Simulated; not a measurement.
# Cost against accuracy in the optics of HfS2, part 2 of 2

Aim: to see which settings the spectrum of HfS2 depends on, and what each costs.

DFT, PBE, plane-wave PAW, default files, scalar-relativistic, independent-particle optical response without local fields.

So far, electronic dielectric constant ε∞, mean over x, y and z (by symmetry where fewer were run): step 2 (spectrum) 9.30.

In doubt: masses and optical values from hybrid runs of this build are listed as unsure, which bears on optical spectra.

**6. Spin-orbit coupling**

Spin-orbit coupling splits p, d and f bands, most on heavy atoms, and doubles the states to solve for.

This step: DFT, PBE, plane-wave PAW, default files, with spin-orbit coupling, independent-particle optical response without local fields.

Input file input.yaml:

```yaml
crystal:
  lattice:
    - [3.63966418, 0.0, 0.0]
    - [-1.81983209, 3.1520416411, 0.0]
    - [0.0, 0.0, 6.05556247]
  atoms:
    - { symbol: Hf, position: [0.0, 0.0, 0.0] }
    - { symbol: S, position: [0.3333333333, 0.6666666667, 0.23604795] }
    - { symbol: S, position: [0.6666666667, 0.3333333333, 0.76395205] }
kpoints:
  mp_grid: { grid: [7, 7, 4] }
scf:
  occupations: { method: fixed }
hamiltonian:
  xc: pbe
  pseudopotentials: { kind: paw_fr }
magnetization:
  noncollinear: true
  spin_orbit: true
output:
  optics:
    e_range: [0, 20]
    de: 0.05
    sigma: 0.1
    nscf_kmesh: { grid: [9, 9, 4] }
    bands: { spectra_wanted_up_to: 20 }
```

On the command line:

```
dft run input.yaml --threads 4 --pin off --max-ram 8192MiB --backend cpu --events-out ev --progress --plain --runs-dir out
```

Numbers of over 12 decimals in the logs are rounded to 6 here.

Output:

```text
[...]
Crystal: 3 atoms, lattice volume = 69.472 Å³
Basis set: ecut = 420 eV, 1317 PW (Γ)
Bands: 46, of which v1, the nominal top of the filled ones, is band 38 counted from 1 (37 counted from 0)
[...]
k-points: 28 of 196
[...]
SCF 1 converged in 13 iterations: F = -17548.822064 eV  dr2 = 1.90e-12
[...]
SCF converged after 13 iterations
Magnetization: |M| = 0.0000 μB,  M = (+0.0000, +0.0000, +0.0000) μB
[...]
Free energy (F): -17548.822064 eV
[...]
Fermi energy:    8.455201 eV
[...]
(head of the table of spectra)
# eps_inf(xx yy zz) = 10.404904 10.404904 7.106506
# eps_inf_bands = all
# eps_inf_summed_bands(xx yy zz) = 10.373824 10.373824 7.075878
# eps_inf_completed(xx yy zz) = 10.404904 10.404904 7.106506
# k_sum = mesh_cells
# eps2_relative_error = 0.0008
# eps_inf_relative_error = 0.0037
# f_sum_n_eff(xx yy zz) = 21.961473 21.961473 21.989229 of n_electrons = 38.000000
# f_sum_n_eff_momentum_only(xx yy zz) = 23.777041 23.777041 23.816674
# n_bands = 107
# n_bands_set_by = photon_energy
# valid_up_to_ev = 28.972790
# loss_band_truncation_warned_of = loss_summed_bands_xx loss_summed_bands_yy
# evaluated_top_ev = 93.450000
# all_electron_strengths = true
# band_completion = completed
# lanczos_steps = 9
# wanted_up_to_ev = 20.000000
# change_inside_cells = 0.0008 (estimated)
```

Wall time 6.7 min (4 threads of Intel Xeon Platinum 8488C (Sapphire Rapids), shared host); peak memory 2.4 GiB; 27 min of CPU time.

Read-outs, printed or worked out from the files:

```
electronic dielectric constant ε∞, mean over x, y and z (by symmetry where fewer were run)                                                          : 9.305
absorption onset, first axis (α over 10⁴ cm⁻¹, or the direct gap if that lies higher)                                                               : 1.952 eV
main peak of Im epsilon, first axis                                                                                                                 : 2.613 eV
photocurrent from vertical transitions in a film 500 nm thick on a perfect mirror (two passes), AM1.5G, no front reflection, all carriers collected : 15.68 mA/cm²
least direct gap on the mesh                                                                                                                        : 1.952 eV
bands summed                                                                                                                                        : 107
spectra valid up to                                                                                                                                 : 28.97 eV
program's estimate of the k-sum error in Im epsilon                                                                                                 : 0.08 %
electrons in the f-sum                                                                                                                              : 21.96
```

The Im ε, E ∥ x or y has structure finer than the step of the table below, so its rows give means over 1 eV, whole bins alone (the curve runs from 0 to 20 eV). Peaks (eV: height): base run 2.6: 29, 6.2: 10.7; spin-orbit coupling 2.6: 27.4, 5.7: 10.0.

The runs together, line E ∥ x or y. The Im ε, E ∥ x or y by photon energy; means over each step:

| photon energy (eV) | base run | spin-orbit coupling |
| --- | --- | --- |
| 1 | 0 | 0 |
| 2 | 5.74 | 5.98 |
| 3 | 14.4 | 14.1 |
| 4 | 3.36 | 3.44 |
| 5 | 6.05 | 5.80 |
| 6 | 9.68 | 9.54 |
| 7 | 7.52 | 7.57 |
| 8 | 4.62 | 4.80 |
| 9 | 3.90 | 3.91 |
| 10 | 3.59 | 3.61 |
| 11 | 1.96 | 1.95 |
| 12 | 1.98 | 1.98 |
| 13 | 1.99 | 2.03 |
| 14 | 1.77 | 1.72 |
| 15 | 1.32 | 1.37 |
| 16 | 0.963 | 0.899 |
| 17 | 0.503 | 0.558 |
| 18 | 0.332 | 0.313 |
| 19 | 0.236 | 0.238 |

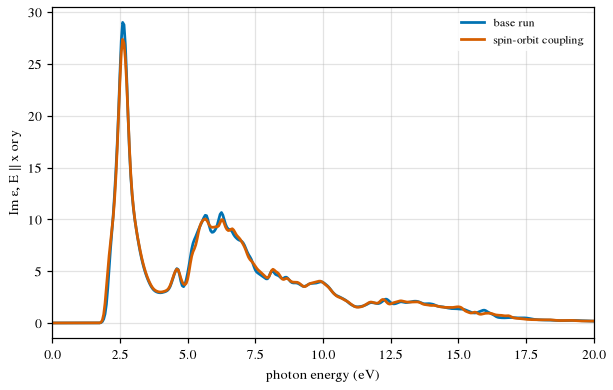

Im ε, E ∥ x or y, plotted against photon energy.

ε∞ hardly moves (9.305 to 9.305), the least direct gap goes from 1.98 to 1.95 eV, the onset goes from 1.98 to 1.95 eV and the main peak goes from 2.62 to 2.61 eV, at 8.6 times the base run's time.

**7. Cost and result**

Times are for 4 threads of Intel Xeon Platinum 8488C (Sapphire Rapids), shared host. The series side by side:

| no. | run | electronic dielectric constant ε∞, mean over x, y and z (by symmetry where fewer were run) | least direct gap on the mesh (eV) | time | memory (GiB) |
| --- | --- | --- | --- | --- | --- |
| 1 | spectrum | 9.305 | 1.983 | 47 s | 1.0 |
| 2 | base functional on a coarse mesh, 7×7×4 (k not converged) | 9.940 | 1.908 | 2.3 s | 0.37 |
| 3 | hybrid HSE06 (k not converged) | 6.987 | 2.850 | 9.8 min | 1.3 |
| 4 | functional LDA | 10.14 | 1.825 | 50 s | 1.0 |
| 5 | spin-orbit coupling | 9.305 | 1.952 | 6.7 min | 2.4 |

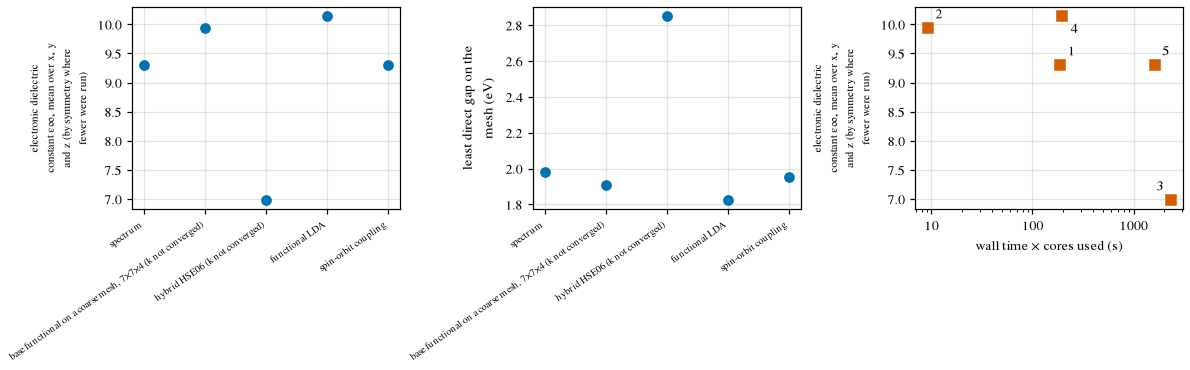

The series as plots; the last panel sets the first result against cost, with the runs numbered as in the table.

**8. Outcome**

```json
{
 "electronic dielectric constant ε∞, mean over x, y and z (by symmetry where fewer were run) (independent particles)": "9.30",
 "absorption onset, first axis (α over 10⁴ cm⁻¹, or the direct gap if that lies higher)": "1.98 eV",
 "main peak of Im epsilon, first axis": "2.62 eV",
 "photocurrent from vertical transitions in a film 500 nm thick on a perfect mirror (two passes), AM1.5G, no front reflection, all carriers collected": "14.9 mA/cm²"
}
```

In words: ε∞ moves most in “hybrid HSE06, against base functional on a coarse mesh, 7×7×4” (-30 %) and “functional LDA” (+9 %). It changes by under 1 % in “spin-orbit coupling”. Lines 0.1 eV wide carry a tail of absorption under the direct gap, past the threshold already at 1.91 eV. Across the runs of step 7 the electronic dielectric constant ε∞, mean over x, y and z (by symmetry where fewer were run) runs from 6.99 (hybrid HSE06 (k not converged)) to 10.1 (functional LDA), while the wall time spans a factor of 257. Excitons and phonon-assisted transitions are missing, and so are local fields; PBE gaps are as a rule too small, which pulls the onset down and ε∞ up. In the base run ε includes the program's bounded estimate of what the bands above those summed add. Spin-orbit coupling is left out of the base run although heavy atoms are present.

[Logs are printed without paths, hosts, clocks, repeated set-up lines and the standing remarks that a program may print on its own settings, such as how far it seeks lower states.]

[Hosts, paths, dates, database ids (printed as entryN), source tags and the programs' standing remarks are cut or masked in the printed files.]
